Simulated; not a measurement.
# SiC (P6_3mc): zone-centre modes under pressure, part 3 of 3

Wanted: Grüneisen parameters and pressure coefficients of the modes of SiC (P6_3mc).

DFT LDA, scalar-relativistic, plane waves, PAW; PAW set soft_1.

So far, highest optical mode at the zone centre (no LO-TO term) (cm⁻¹): step 4 (zone-centre response at rest) 924.

## (6) Zone-centre modes of the member: 1.06 times the volume at rest

The zone-centre modes follow for 1.06 times the volume at rest, with the response to a field.

File input.yaml:

```yaml
crystal:
  lattice:
    - [3.1181772225, 0.0, 0.0]
    - [-1.5590886113, 2.7004206882, 0.0]
    - [0.0, 0.0, 10.2105957393]
  atoms:
    - { symbol: C, position: [0.6666666667, 0.3333333333, 0.7497815861] }
    - { symbol: C, position: [0.3333333333, 0.6666666667, 0.2497815861] }
    - { symbol: C, position: [0.0, 0.0, 0.5004568705] }
    - { symbol: C, position: [0.0, 0.0, 0.0004568705] }
    - { symbol: Si, position: [0.6666666667, 0.3333333333, 0.9378881465] }
    - { symbol: Si, position: [0.3333333333, 0.6666666667, 0.4378881465] }
    - { symbol: Si, position: [0.0, 0.0, 0.6878723968] }
    - { symbol: Si, position: [0.0, 0.0, 0.1878723968] }
kpoints:
  mp_grid: { grid: [9, 9, 4] }
hamiltonian:
  xc: lda
  pseudopotentials: { kind: paw, paw: { folder: soft_1 }, xc_functional: pbe }
scf:
  occupations: { method: fixed }
output:
  eigenvalues: true
phonons:
  method: dfpt
  dielectric: true
  rigid_motions: translations
```

Started as:

```sh
> dft run input.yaml --threads 8 --pin off --max-ram 16384MiB --backend cpu --events-out ev --progress --plain --runs-dir out
```

Numbers of over 12 decimals in the logs are rounded to 6 here.

The program printed:

```text
[...]
Crystal: 8 atoms, lattice volume = 85.977 Å³
Basis set: ecut = 420 eV, 1655 PW (Γ), exchange–correlation on 48×48×144 points (8 copies of the dense FFT grid, shifted against one another)
Bands: 24, of which v1, the nominal top of the filled ones, is band 16 counted from 1 (15 counted from 0)
Symmetry: 12 space group operations
k-points: 95 of 324 (irreducible under 2 space group operations, time reversal used)
[...]
SCF iter   1: F=—  HF=-3414.360108 eV  |F-HF|=—  |Δ(HF+E_count)|=         —  Δρ=1.30e-1  dr2=1.80e1  ethr=3.10e-3  ⟨swp⟩=5.0  Hψ=10587  notcnv=0  defer=519
[...]
SCF iter  10: F=-3408.639177 eV  HF=-3408.639177 eV  |F-HF|=1.86e-11  |Δ(HF+E_count)|=   1.22e-9  Δρ=4.89e-7  dr2=8.50e-11  ethr=1.00e-12  ⟨swp⟩=15.3  Hψ=19550  notcnv=0
SCF 1 converged in 10 iterations: F = -3408.639177 eV  dr2 = 8.50e-11
[...]
Bands: 17, of which v1, the nominal top of the filled ones, is band 16 counted from 1 (15 counted from 0)
k-points: 60 of 400 (irreducible under 4 space group operations, time reversal used)
[...]
Eigensolver: Dense (60 Hₖ)
SCF iter   1: F=—  HF=-3408.629454 eV  |F-HF|=—  |Δ(HF+E_count)|=         —  Δρ=1.25e-4  dr2=3.23e-6  ethr=1.00e-1
[...]
SCF iter   3: F=-3408.629454 eV  HF=-3408.629454 eV  |F-HF|=2.99e-8  |Δ(HF+E_count)|=   2.45e-7  Δρ=4.09e-6  dr2=3.51e-8  ethr=2.22e-9
SCF 1 converged in 3 iterations: F = -3408.629454 eV  dr2 = 3.51e-8
[...]
SCF converged after 10 iterations
Free energy (F): -3408.639177 eV
[...]
Internal energy: -3408.639177 eV  (E = F + TS)
E sigma→0 (E₀):  -3408.639177 eV
Fermi energy:    8.837931 eV
[...]
--- Band table (eV; the first three rows and the last of 95) ---
  k-point 0: bands = [... 12 lower, 8.2560, 8.7870, 8.8379, 8.8379, 13.5517, 14.1265, 14.7036, 14.7413, ... 4 higher]
  k-point 1: bands = [... 12 lower, 8.4268, 8.4268, 8.7825, 8.7825, 13.6047, 13.9765, 14.9291, 14.9677, ... 4 higher]
  k-point 2: bands = [... 12 lower, 8.6326, 8.6326, 8.6326, 8.6326, 13.7563, 13.7563, 15.1874, 15.1874, ... 4 higher]
  k-point 94: bands = [... 12 lower, 5.7099, 5.7099, 7.4601, 7.4601, 13.0128, 13.0128, 14.1216, 14.1216, ... 4 higher]
[...]
ASR residual: 1.734e-4 → 0.000e0 eV/Å²; symmetrization residual: 2.803e-6 eV/Å²
[...]
ε∞ (high-frequency dielectric tensor):
        7.112036     0.000000     0.000000
        0.000000     7.112036    -0.000000
       -0.000000    -0.000000     7.405466
  ε⁰ (static dielectric tensor: ions relaxed, cell fixed):
       10.567316     0.000000    -0.000000
        0.000000    10.567316     0.000000
       -0.000000     0.000000    11.259715
  ε⁰ − ε∞ (ionic part):
        3.455280     0.000000    -0.000000
        0.000000     3.455280     0.000000
       -0.000000     0.000000     3.854249
[...]
Born effective charges Z* (e; rows j = field, columns β = displacement):
    site 0:
        -2.68951   -0.00000    0.00000
        -0.00000   -2.68951    0.00000
         0.00000   -0.00000   -2.72164
    site 1:
        -2.68951   -0.00000   -0.00000
        -0.00000   -2.68951   -0.00000
        -0.00000    0.00000   -2.72164
    site 2:
        -2.64260   -0.00000   -0.00000
        -0.00000   -2.64260   -0.00000
        -0.00000   -0.00000   -2.79522
    site 3:
        -2.64260   -0.00000    0.00000
        -0.00000   -2.64260    0.00000
         0.00000    0.00000   -2.79522
    site 4:
         2.66195    0.00000   -0.00000
         0.00000    2.66195   -0.00000
        -0.00000    0.00000    2.62670
    site 5:
         2.66195    0.00000    0.00000
         0.00000    2.66195    0.00000
         0.00000   -0.00000    2.62670
    site 6:
         2.67016    0.00000   -0.00000
         0.00000    2.67016   -0.00000
        -0.00000    0.00000    2.89015
    site 7:
         2.67016    0.00000    0.00000
         0.00000    2.67016    0.00000
         0.00000   -0.00000    2.89015
  Z* charge neutrality: 1.025e-2 e pre-enforcement
[...]
optical modes at Γ without the LO–TO term, one row a degenerate level:
      ω (cm⁻¹)  modes    IR ((D/Å)²/amu)
        191.23      2             0.0000
        197.90      2             0.0000
        259.94      2             0.0040
        375.34      1             0.0000
        382.67      1             0.0000
        573.15      1             0.1221
        714.62      2             0.1985
[...]
optical modes at Γ + LO–TO along q̂ = [1.0000, 0.0000, 0.0000]:
      ω (cm⁻¹)  modes    IR ((D/Å)²/amu)
[...]
optical modes at Γ + LO–TO along q̂ = [0.0000, 1.0000, 0.0000]:
      ω (cm⁻¹)  modes    IR ((D/Å)²/amu)
[...]
optical modes at Γ + LO–TO along q̂ = [0.0000, 0.0000, 1.0000]:
      ω (cm⁻¹)  modes    IR ((D/Å)²/amu)
[...]
259.94      2             0.0040
        375.34      1             0.0000
        382.67      1             0.0000
        573.31      1             0.0224
        714.62      2             0.1985
        725.97      2             0.0000
        734.14      2             0.0000
        748.31      2           155.7389
        785.69      1             0.0709
        857.67      1             0.0000
        866.82      1             0.0000
        904.43      1            83.4368
```

The job ended after 52 s (8 threads of Arm Neoverse V1, shared host; peak memory 1.1 GiB).

Numbers from this step:

```
sum-rule residual before enforcement                    : 1.73e-4 eV/Å²
miss of the charge sum rule                             : 0.01025 e
estimated error of the dielectric tensor                : 0.02724
estimated error of the Born charges                     : 0.01635 e
highest optical mode at the zone centre (no LO-TO term) : 866.8 cm⁻¹
lowest optical zone-centre mode                         : 191.2 cm⁻¹
mean high-frequency dielectric constant                 : 7.210
largest Born charge (third of the trace)                : 2.744 e
mean static dielectric constant                         : 10.80
top of the zone-centre spectrum with the field          : 912.1 cm⁻¹
```

Without the LO-TO term. Patterns of degenerate modes are one choice out of their space. Modes at Γ, with each element's share of the kinetic energy:

```tsv
mode	frequency (cm⁻¹)	symmetry	C %	Si %
1	0.0	acoustic	30	70
2	0.0	acoustic	30	70
3	0.0	acoustic	30	70
4	191.2	E2	27	73
5	191.2	E2	27	73
6	197.9	E2	27	73
7	197.9	E2	27	73
8	259.9	E1	25	75
9	259.9	E1	25	75
10	375.3	B1	24	76
11	382.7	B1	25	75
12	573.1	A1	1	99
13	714.6	E1	75	25
14	714.6	E1	75	25
15	726.0	E2	72	28
16	726.0	E2	72	28
17	733.3	A1	70	30
18	734.1	E2	73	27
19	734.1	E2	73	27
20	748.3	E1	70	30
21	748.3	E1	70	30
22	786.1	A1	99	1
23	857.7	B1	75	25
24	866.8	B1	76	24
```

Transverse modes. Lines of the infrared spectrum (strongest = 100):

```tsv
position (cm⁻¹)	relative intensity
191	0.0
198	0.0
260	0.0
375	0.0
383	0.0
573	0.1
715	0.1
726	0.0
733	53
734	0.0
748	100
786	0.3
858	0.0
867	0.0
```

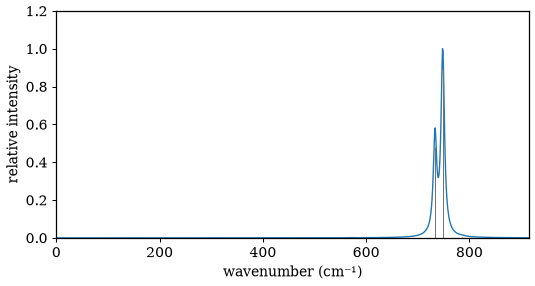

The infrared spectrum, broadened with Lorentzians of width 8 cm⁻¹; bars mark the lines.

Without the LO-TO term the lowest optical mode is real, 191 cm⁻¹, and the highest lies at 866.8 cm⁻¹.

For the highest optical mode at the zone centre (no LO-TO term), step 4 gave 924 cm⁻¹; this run, with volume ratio 1.06, gives 867 cm⁻¹ (-6 %).

## (7) Relaxation of a member: 0.9 times the volume at rest

The cell is set to 0.9 times the volume at rest, and shape and atoms relax at that volume.

File input.yaml:

```yaml
crystal:
  lattice:
    - [2.9534200313, 0.0, 0.0]
    - [-1.4767100156, 2.5577367751, 0.0]
    - [0.0, 0.0, 9.6635986264]
  atoms:
    - { symbol: C, position: [0.6666666667, 0.3333333333, 0.7498191549] }
    - { symbol: C, position: [0.3333333333, 0.6666666667, 0.2498191549] }
    - { symbol: C, position: [0.0, 0.0, 0.5004335933] }
    - { symbol: C, position: [0.0, 0.0, 0.0004335933] }
    - { symbol: Si, position: [0.6666666667, 0.3333333333, 0.9377898633] }
    - { symbol: Si, position: [0.3333333333, 0.6666666667, 0.4377898633] }
    - { symbol: Si, position: [0.0, 0.0, 0.6879563883] }
    - { symbol: Si, position: [0.0, 0.0, 0.1879563883] }
kpoints:
  mp_grid: { grid: [9, 9, 4] }
hamiltonian:
  xc: lda
  pseudopotentials: { kind: paw, paw: { folder: soft_1 }, xc_functional: pbe }
scf:
  occupations: { method: fixed }
output:
  forces: true
  stress: true
  eigenvalues: true
relax:
  adjacent_minimum: "off"
  f_tol: 0.001
  max_steps: 60
  cell: { stress_tol: 0.01, fix: [volume] }
```

The program printed:

```text
[...]
Crystal: 8 atoms, lattice volume = 73.000 Å³
Basis set: ecut = 420 eV, 1389 PW (Γ)
Bands: 24, of which v1, the nominal top of the filled ones, is band 16 counted from 1 (15 counted from 0)
Symmetry: 12 space group operations
[...]
k-points: 36 of 324 (time reversal used)
[...]
- [-1.476784, 2.557865, 0]
    - [0, 0, 9.662630]
  atoms:
    - { symbol: C, position: [0.666667, 0.333333, 0.749816] }
    - { symbol: C, position: [0.333333, 0.666667, 0.249816] }
    - { symbol: C, position: [0, 0, 0.500428] }
    - { symbol: C, position: [0, 0, 0.000428072] }
    - { symbol: Si, position: [0.666667, 0.333333, 0.937780] }
    - { symbol: Si, position: [0.333333, 0.666667, 0.437780] }
    - { symbol: Si, position: [0, 0, 0.687976] }
    - { symbol: Si, position: [0, 0, 0.187976] }
[key lines of the parts left out:]
SCF converged after 6 iterations
Free energy (F): -3408.138998 eV
Fermi energy:    10.968323 eV
P = ⅓ Tr σ = 29.7196 GPa (297.196 kbar)
```

The job ended after 5 s (8 threads; peak memory 0.4 GiB).

Little changed from the start: no atom moved by 0.005 Å and no cell edge by 0.1 %.

This step gave:

| Item | Value |
| --- | --- |
| pressure | 29.72 GPa |
| gap on the k-mesh | 2.330 eV |
| volume per atom | 9.125 Å³ |

The largest force component left is 0.62 meV/Å, at a pressure of 29.72 GPa.

## (8) Modes of this member: 0.9 times the volume at rest

The zone-centre modes follow for 0.9 times the volume at rest, with the response to a field.

File input.yaml:

```yaml
crystal:
  lattice:
    - [2.9535681069, 0.0, 0.0]
    - [-1.4767840534, 2.5578650124, 0.0]
    - [0.0, 0.0, 9.6626296915]
  atoms:
    - { symbol: C, position: [0.6666666667, 0.3333333333, 0.7498156648] }
    - { symbol: C, position: [0.3333333333, 0.6666666667, 0.2498156648] }
    - { symbol: C, position: [0.0, 0.0, 0.5004280717] }
    - { symbol: C, position: [0.0, 0.0, 0.0004280717] }
    - { symbol: Si, position: [0.6666666667, 0.3333333333, 0.9377797141] }
    - { symbol: Si, position: [0.3333333333, 0.6666666667, 0.4377797141] }
    - { symbol: Si, position: [0.0, 0.0, 0.6879755492] }
    - { symbol: Si, position: [0.0, 0.0, 0.1879755492] }
kpoints:
  mp_grid: { grid: [9, 9, 4] }
hamiltonian:
  xc: lda
  pseudopotentials: { kind: paw, paw: { folder: soft_1 }, xc_functional: pbe }
scf:
  occupations: { method: fixed }
output:
  eigenvalues: true
phonons:
  method: dfpt
  dielectric: true
  rigid_motions: translations
```

The program printed:

```text
[...]
Crystal: 8 atoms, lattice volume = 73.000 Å³
Basis set: ecut = 420 eV, 1389 PW (Γ), exchange–correlation on 40×40×144 points (8 copies of the dense FFT grid, shifted against one another)
Bands: 24, of which v1, the nominal top of the filled ones, is band 16 counted from 1 (15 counted from 0)
Symmetry: 12 space group operations
k-points: 95 of 324 (irreducible under 2 space group operations, time reversal used)
[...]
ω (cm⁻¹)  modes    IR ((D/Å)²/amu)
[...]
optical modes at Γ + LO–TO along q̂ = [0.0000, 1.0000, 0.0000]:
      ω (cm⁻¹)  modes    IR ((D/Å)²/amu)
[...]
optical modes at Γ + LO–TO along q̂ = [0.0000, 0.0000, 1.0000]:
      ω (cm⁻¹)  modes    IR ((D/Å)²/amu)
[...]
950.43      1             0.0379
       1024.62      1             0.0000
       1033.57      1             0.0000
       1077.28      1            91.5347
[key lines of the parts left out:]
SCF converged after 10 iterations
Free energy (F): -3408.139000 eV
Fermi energy:    10.968323 eV
```

Run time: 43 s. Hardware: 8 threads; peak memory 0.95 GiB.

This step gave:

```yaml
sum_rule_residual_before_enforcement: 7.19e-5 eV/Å²
miss_of_the_charge_sum_rule: 0.01012 e
estimated_error_of_the_dielectric_tensor: 0.02510
estimated_error_of_the_born_charges: 0.01672 e
highest_optical_mode_at_the_zone_centre_no_lo_to_term: 1034 cm⁻¹
lowest_optical_zone_centre_mode: 188.3 cm⁻¹
mean_high_frequency_dielectric_constant: 6.853
largest_born_charge_third_of_the_trace: 2.875 e
mean_static_dielectric_constant: 10.03
top_of_the_zone_centre_spectrum_with_the_field: 1087 cm⁻¹
```

Without the LO-TO term. Patterns of degenerate modes are one choice out of their space. The modes at Γ (shares of kinetic energy by element, %):

```tsv
mode	frequency (cm⁻¹)	symmetry	C %	Si %
1	0.0	acoustic	30	70
2	0.0	acoustic	30	70
3	0.0	acoustic	30	70
4	188.3	E2	28	72
5	188.3	E2	28	72
6	199.0	E2	28	72
7	199.0	E2	28	72
8	251.5	E1	27	73
9	251.5	E1	27	73
10	442.8	B1	23	77
11	452.8	B1	24	76
12	663.0	A1	2	98
13	884.2	A1	70	30
14	885.9	E1	73	27
15	885.9	E1	73	27
16	888.3	E2	72	28
17	888.3	E2	72	28
18	896.4	E2	72	28
19	896.4	E2	72	28
20	901.6	E1	70	30
21	901.6	E1	70	30
22	950.6	A1	98	2
23	1024.6	B1	76	24
24	1033.6	B1	77	23
```

Transverse modes. Infrared lines, with heights relative to the strongest:

```tsv
position (cm⁻¹)	label	relative intensity
188	E2	0.0
199	E2	0.0
252	E1	0.0
443	B1	0.0
453	B1	0.0
663	A1	0.1
884	A1	54
886	E1	0.3
888	E2	0.0
896	E2	0.0
902	E1	100
951	A1	0.1
1025	B1	0.0
1034	B1	0.0
```

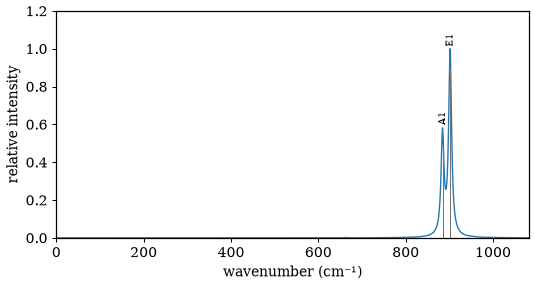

The infrared spectrum, broadened with Lorentzians of width 8 cm⁻¹; bars mark the lines.

Without the LO-TO term the lowest optical mode is real, 188 cm⁻¹, and the highest lies at 1033.6 cm⁻¹.

Between step 4 and this run (volume ratio 0.9) the value for the highest optical mode at the zone centre (no LO-TO term) moves from 924 cm⁻¹ to 1034 cm⁻¹ (+12 %).

## (9) All members side by side

The members are set side by side, also those not shown above.

Each row is one cell with its response, relaxed at fixed volume as far as symmetry leaves anything free; energies are extrapolated to zero smearing, and E0 is that at rest; the axis is the Cartesian z axis of the cell; shape and atoms are relaxed in each cell where symmetry leaves them free. State of the crystal along the series:

```tsv
volume ratio	V (Å³/atom)	pressure (GPa)	E - E0 (meV/atom)	first cell vector (Å)	third cell vector (Å)	gap on mesh (eV)	ε∞ along the axis	ε∞ across the axis, mean	ε0 along the axis	ε0 across the axis, mean	largest Born charge in size, a third of the trace (e)	top mode with the field, highest of q along x, y and z (cm⁻¹)
0.9	9.125	29.72	86.39	2.954	9.663	2.33	7.068	6.745	10.5	9.803	2.875	1087
0.92	9.328	22.56	53.4	2.975	9.735	2.325	7.099	6.782	10.58	9.893	2.858	1062
0.94	9.53	16.07	29.02	2.996	9.806	2.32	7.134	6.822	10.67	9.983	2.842	1038
0.96	9.733	10.18	12.46	3.017	9.876	2.313	7.171	6.864	10.76	10.08	2.825	1015
0.98	9.936	4.843	3.007	3.038	9.944	2.306	7.212	6.908	10.86	10.17	2.808	993.2
0.99	10.04	2.363	0.7357	3.048	9.978	2.301	7.233	6.931	10.9	10.22	2.8	982.4
1	10.14	2.11e-4	0	3.058	10.01	2.297	7.256	6.955	10.95	10.27	2.792	971.9
1.02	10.34	-4.392	2.822	3.079	10.08	2.287	7.302	7.005	11.05	10.37	2.776	951.2
1.04	10.54	-8.376	10.94	3.099	10.14	2.275	7.352	7.057	11.15	10.47	2.76	931.3
1.06	10.75	-11.99	23.87	3.118	10.21	2.263	7.405	7.112	11.26	10.57	2.744	912.1
```

Without the LO-TO term; each mode is tracked from rest by its pattern, and modes that stay within 0.3 cm⁻¹ of each other stand once; the 10 lowest of 14 levels; shape and atoms are relaxed in each cell where symmetry leaves them free. Optical modes along the series:

```tsv
V (Å³/atom)	mode 4 E2 (cm⁻¹)	mode 6 E2 (cm⁻¹)	mode 8 E1 (cm⁻¹)	mode 10 B1 (cm⁻¹)	mode 11 B1 (cm⁻¹)	mode 12 A1 (cm⁻¹)	mode 13 E1 (cm⁻¹)	mode 15 E2 (cm⁻¹)	mode 17 A1 (cm⁻¹)	mode 18 E2 (cm⁻¹)
9.125	188.3	199	251.5	442.8	452.8	663	885.9	888.3	884.2	896.4
9.328	189.4	199.5	253.5	434.1	443.6	652.1	861.5	865	862.6	873
9.53	190.3	199.7	255.2	425.5	434.6	641	838	842.8	841.8	850.7
9.733	190.9	199.8	256.6	416.9	425.7	630	815.4	821.3	821.9	829.2
9.936	191.3	199.7	257.7	408.5	416.9	618.8	793.7	800.7	802.7	808.6
10.04	191.4	199.6	258.1	404.3	412.5	613.2	783.1	790.7	793.5	798.6
10.14	191.5	199.4	258.6	400.1	408.2	607.6	772.8	780.9	784.4	788.8
10.34	191.6	199.1	259.2	391.8	399.6	596.2	752.6	761.8	766.7	769.9
10.54	191.5	198.5	259.7	383.5	391.1	584.8	733.3	743.5	749.7	751.7
10.75	191.2	197.9	259.9	375.3	382.7	573.1	714.6	726	733.3	734.1
```

From cubic fits (parabolas where under five rows exist) of ln ω and P against ln V through the rows within about 4 % of rest: γ = −d ln ω / d ln V and dω/dP = γ ω / B. Slopes at rest:

```tsv
mode	fitted frequency at rest (cm⁻¹)	Grüneisen parameter γ	dω/dP (cm⁻¹/GPa)
mode 4 E2	191.5	-0.03	-0.03
mode 6 E2	199.4	0.08	0.07
mode 8 E1	258.6	-0.15	-0.16
mode 10 B1	400.1	1.04	1.81
mode 11 B1	408.2	1.06	1.87
mode 12 A1	607.6	0.93	2.45
mode 13 E1	772.8	1.32	4.45
mode 15 E2	780.9	1.24	4.21
mode 17 A1	784.3	1.15	3.91
mode 18 E2	788.8	1.22	4.2
mode 20 E1	799.9	1.14	3.96
mode 22 A1	840.2	1.16	4.23
mode 23 B1	914.4	1.09	4.33
```

## (10) Results

```yaml
members: 10
highest_optical_mode_at_the_zone_centre_no_lo_to_term_at_rest: 923.5 cm⁻¹
bulk_modulus_at_rest: 230 GPa
mode_18_e2_gamma: 1.22
mode_20_e1_gamma: 1.14
mode_22_a1_gamma: 1.16
mode_23_b1_gamma: 1.09
```

**Reading.** The series spans -12.0 to 29.7 GPa, and the slope at rest gives a bulk modulus of 230 GPa. Among the modes in the table of slopes γ runs from -0.15 (mode 8 E1) to 1.32 (mode 13 E1). A negative γ means that the mode softens under pressure. ε∞ along z is 7.26 at rest, with d ln ε∞ / d ln V = 0.31. One k mesh and one cutoff serve the ground states and modes of all volumes; the field response picks its own mesh. These are harmonic frequencies at zero temperature: anharmonic shifts, linewidths and thermal expansion are left out. The PAW files were made for PBE; the program adapts parts of them to the functional of the run, but their partial waves stay those of PBE, an approximation that was not tested in this session. Only the zone centre was solved, so an instability at another wavevector cannot show here.

[Logs are printed without paths, hosts, clocks, repeated set-up lines and the standing remarks that a program may print on its own settings, such as how far it seeks lower states.]

[Hosts, paths, dates, database ids (printed as entryN), source tags and the programs' standing remarks are cut or masked in the printed files.]
